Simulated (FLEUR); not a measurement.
**Al$_{2}$Au: 5 runs along one coordinate**

System: Al$_{2}$Au (Fm-3m, 3 atoms in the cell).
Method: Kohn-Sham DFT of a periodic cell, LDA, all-electron, no spin polarisation (FLEUR MaX-R8.1 (later development tree)).

The 5 runs differ only in the geometry, by an even scaling of the cell at fixed fractional positions. The structure derives from an entry of the Crystallography Open Database.

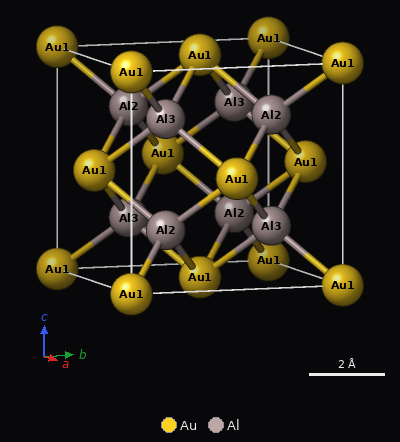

Figure 1. The structure of run 3 (ball-and-stick view of the cell 4 times as large as that of the calculation, set on its symmetry axes, seen slightly off an axis; atoms are numbered from 1 in the order of the input). An atom can appear more than once, as a periodic image.

## Input of run 3
```
<?xml version="1.0" encoding="UTF-8" standalone="no"?>
<fleurInput fleurInputVersion="0.39">
   <comment>
      Al2Au                                                                                               
   </comment>
   <calculationSetup>
      <cutoffs Kmax="4.73" Gmax="14.7" GmaxXC="14.7" numbands="0"/>
      <scfLoop itmax="60" minDistance="0.00001" maxIterBroyd="15" imix="Anderson" alpha="0.05" precondParam="0.0" spinf="2.0" sdNocoIR="T"/>
      <coreElectrons ctail="T" frcor="F" kcrel="0" coretail_lmax="0"/>
      <xcFunctional name="vwn" relativisticCorrections="F"/>
      <magnetism jspins="1"/>
      <soc l_soc="F" theta="0.0" phi="0.0" spav="F"/>
      <expertModes spex="0" secvar="F"/>
      <geometryOptimization l_f="F" forcealpha="1.0" forcemix="BFGS" epsdisp="0.00001" epsforce="0.00001"/>
      <ldaU l_linMix="F" mixParam="0.05" spinf="1.0"/>
   </calculationSetup>
   <cell>
      <bzIntegration valenceElectrons="41.0" mode="hist" fermiSmearingEnergy="0.00183747">
         <kPointListSelection listName="default-1"/>
         <!-- k-points included here -->
         <xi:include xmlns:xi="http://www.w3.org/2001/XInclude" href="kpts.xml"> </xi:include>
      </bzIntegration>
      <!-- symmetry operations included here -->
      <xi:include xmlns:xi="http://www.w3.org/2001/XInclude" href="sym.xml"> </xi:include>
      <bulkLattice scale="1.0000000000">
         <bravaisMatrix>
            <row-1>    0.0000000000000000     5.6691783737999994     5.6691783737999994</row-1>
            <row-2>    5.6691783737999994     0.0000000000000000     5.6691783737999994</row-2>
            <row-3>    5.6691783737999994     5.6691783737999994     0.0000000000000000</row-3>
         </bravaisMatrix>
      </bulkLattice>
   </cell>
   <atomSpecies>
      <species name="Gold (Au)" element="Au" atomicNumber="79">
         <mtSphere radius="2.34" gridPoints="801" logIncrement="0.017"/>
         <atomicCutoffs lmax="10" lnonsphr="10"/>
         <electronConfig flipSpins="F">
            <coreConfig>(1s1/2) (2s1/2) (2p1/2) (2p3/2) (3s1/2) (3p1/2) (3p3/2) (4s1/2) (3d3/2) (3d5/2) (4p1/2) (4p3/2) (4d3/2) (4d5/2) (4f5/2) (4f7/2)</coreConfig>
            <valenceConfig>(5s1/2) (5p1/2) (5p3/2) (6s1/2) (5d3/2) (5d5/2)</valenceConfig>
            <stateOccupation state="(6s1/2)" spinUp="0.500000" spinDown="0.500000"/>
         </electronConfig>
         <energyParameters s="6" p="6" d="5" f="5"/>
         <lo type="SCLO" l="0" n="5" eDeriv="0"/>
         <lo type="SCLO" l="1" n="5" eDeriv="0"/>
         <lo type="SCLO" l="1" n="5" eDeriv="1"/>
         <lo type="SCLO" l="2" n="5" eDeriv="2"/>
         <lo type="SCLO" l="3" n="5" eDeriv="2"/>
      </species>
      <species name="Aluminum (Al)" element="Al" atomicNumber="13">
         <mtSphere radius="2.07" gridPoints="705" logIncrement="0.016"/>
         <atomicCutoffs lmax="9" lnonsphr="9"/>
         <electronConfig flipSpins="F">
            <coreConfig>(1s1/2)</coreConfig>
            <valenceConfig>(2s1/2) (2p1/2) (2p3/2) (3s1/2) (3p1/2) (3p3/2)</valenceConfig>
            <stateOccupation state="(3p1/2)" spinUp="0.166667" spinDown="0.166667"/>
            <stateOccupation state="(3p3/2)" spinUp="0.333333" spinDown="0.333333"/>
         </electronConfig>
         <energyParameters s="3" p="3" d="3" f="4"/>
         <lo type="SCLO" l="0" n="2" eDeriv="0"/>
         <lo type="SCLO" l="1" n="2" eDeriv="0"/>
         <lo type="SCLO" l="2" n="3" eDeriv="2"/>
         <lo type="SCLO" l="3" n="4" eDeriv="2"/>
      </species>
   </atomSpecies>
   <atomGroups>
      <atomGroup species="Gold (Au)">
         <relPos label="                   1">.0000000000 .0000000000 .0000000000</relPos>
         <force calculate="T" relaxXYZ="TTT"/>
      </atomGroup>
      <atomGroup species="Aluminum (Al)">
         <relPos label="                   2">-1.000/4.000 -1.000/4.000 -1.000/4.000</relPos>
         <relPos label="                   3">1.000/4.000 1.000/4.000 1.000/4.000</relPos>
         <force calculate="T" relaxXYZ="TTT"/>
      </atomGroup>
   </atomGroups>
   <output dos="F" band="F" slice="F">
      <checks vchk="F" cdinf="F"/>
      <bandDOS minEnergy="-.5*Htr" maxEnergy="0.5*Htr" sigma="0.015" storeEVData="T"/>
      <vacuumDOS vacdos="F" integ="F" star="F" nstars="0" locx1="0.0" locy1="0.0" locx2="0.0" locy2="0.0" nstm="0" tworkf="0.0"/>
      <unfoldingBand unfoldBand="F" supercellX="1" supercellY="1" supercellZ="1"/>
      <plotting iplot="0" polar="F">
         <plot TwoD="T" vec1="  1.0  0.0  0.0" vec2="  0.0  1.0  0.0" vec3="  0.0  0.0  1.0" zero="  0.0  0.0  0.0" file="plot"/>
      </plotting>
      <chargeDensitySlicing numkpt="0" minEigenval="0.0" maxEigenval="0.0" nnne="0" pallst="F"/>
      <specialOutput eonly="F"/>
      <moessbauerParams electricFieldGradient="T" isomerShift="T" coreHyperfine="T" valenceHyperfine="T"/>
      <magneticCircularDichroism mcd="F" energyLo="-10.0" energyUp="0.0"/>
   </output>
  <!-- We include the file relax.xml here to enable relaxations (see documentation) -->
  <xi:include xmlns:xi="http://www.w3.org/2001/XInclude" href="relax.xml"> <xi:fallback/> </xi:include>
</fleurInput>
```

Command:
```bash
inpgen -f crystal.txt -profile fastHighL; fleur_MPI
```

Run 2 has the same physical settings and fractional positions; its lattice vectors (Å) are:
```
   0.000000    2.959454    2.959454
   2.959454    0.000000    2.959454
   2.959454    2.959454    0.000000
```

## Results, with one run withheld

| run | volume per atom (Å³) | free energy per atom, from the lowest run given (meV) |
| --- | --- | --- |
| 1 | 16.920 | 6.63 |
| 2 | 17.280 | ? |
| 3 | 18.000 | 0.00 |
| 4 | 18.720 | 20.87 |
| 5 | 19.080 | 37.22 |

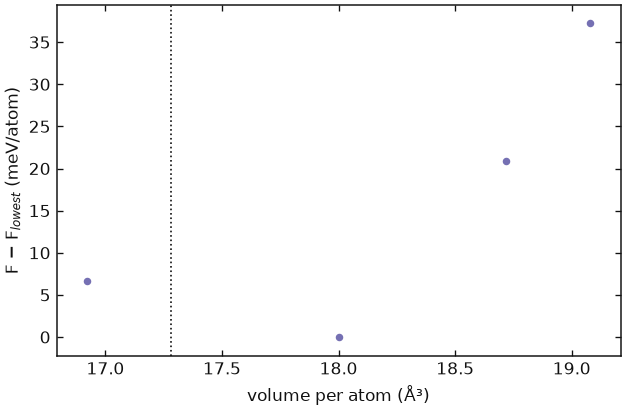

Figure 2. Free energy per atom of the runs given; the dotted line marks run 2.

Estimate the energy of run 2 from the others.

A quadratic polynomial in V^(−2/3) (the Birch–Murnaghan form), fitted to the 4 runs given, misses them by at most 0.09 meV per atom. With x = V^(−2/3) − 0.14480 Å⁻², it reads F = 2.871 − 4075.5 x + 6.6638e+05 x² (meV per atom). At run 2 it gives −1.31 meV per atom, and the run itself gives −1.51. The fit has its minimum at 17.589 Å³ per atom, where V d²F/dV² gives 118 GPa: the bulk modulus at this level, since symmetry fixes the shape and the positions.

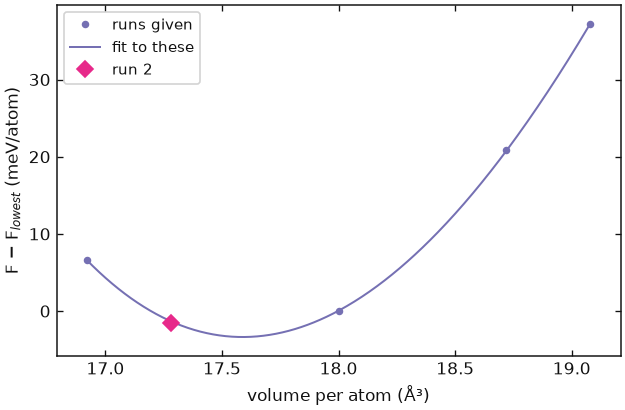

Figure 3. The fit and the withheld run.

## Output (run 2)
```
Welcome to FLEUR        (www.flapw.de)
      MaX-Release 8.1          (www.max-centre.eu)

 ========== k-point set info ==========
 Selected k-point list: default-1
 k-point list type: mesh
 8 x 8 x 8
 Number of k points: 29

 ------------Calculation Setup---------------------------
 Number of MPI-tasks      :            1
 Number of PE/node        :            1
 Number of OMP-threads    :            1
 Most efficient MPI parallelization for:
           1          29
 Additional eigenvalue parallelization possible
 Number of basis functions:          743
 Approximate size of matrices (H+S) per k-point:         0.008 GB
 --------------------------------------------------------

 Iteration:     1   Distance:      17.02550577 me/bohr^3

 Iteration:     2   Distance:      14.30726337 me/bohr^3

 Iteration:     3   Distance:       5.89482752 me/bohr^3

 Iteration:     4   Distance:       4.66020058 me/bohr^3

 Iteration:     5   Distance:       1.79357800 me/bohr^3

 Iteration:     6   Distance:       0.53152381 me/bohr^3

 Iteration:     7   Distance:       0.16811563 me/bohr^3

 Iteration:     8   Distance:       0.07340742 me/bohr^3

 Iteration:     9   Distance:       0.12141504 me/bohr^3

 Iteration:    10   Distance:       0.01978433 me/bohr^3

 Iteration:    11   Distance:       0.00138891 me/bohr^3

 Iteration:    12   Distance:       0.00225526 me/bohr^3

 Iteration:    13   Distance:       0.00019194 me/bohr^3

 Iteration:    14   Distance:       0.00004035 me/bohr^3

 Iteration:    15   Distance:       0.00000303 me/bohr^3

 ********************************************************************
 Run finished successfully
 Stop message:
   all done
 ********************************************************************
```

Notes: Spin–orbit coupling is left out, which matters for Au.

Time and hardware: 5 timed runs behind this (LDA equation of state; inputs of 3 atoms) needed 49 to 65 s of wall time each (median 52 s), on one thread of Intel Xeon 6975P-C (Granite Rapids). The hosts were shared with other jobs, which can slow a run.
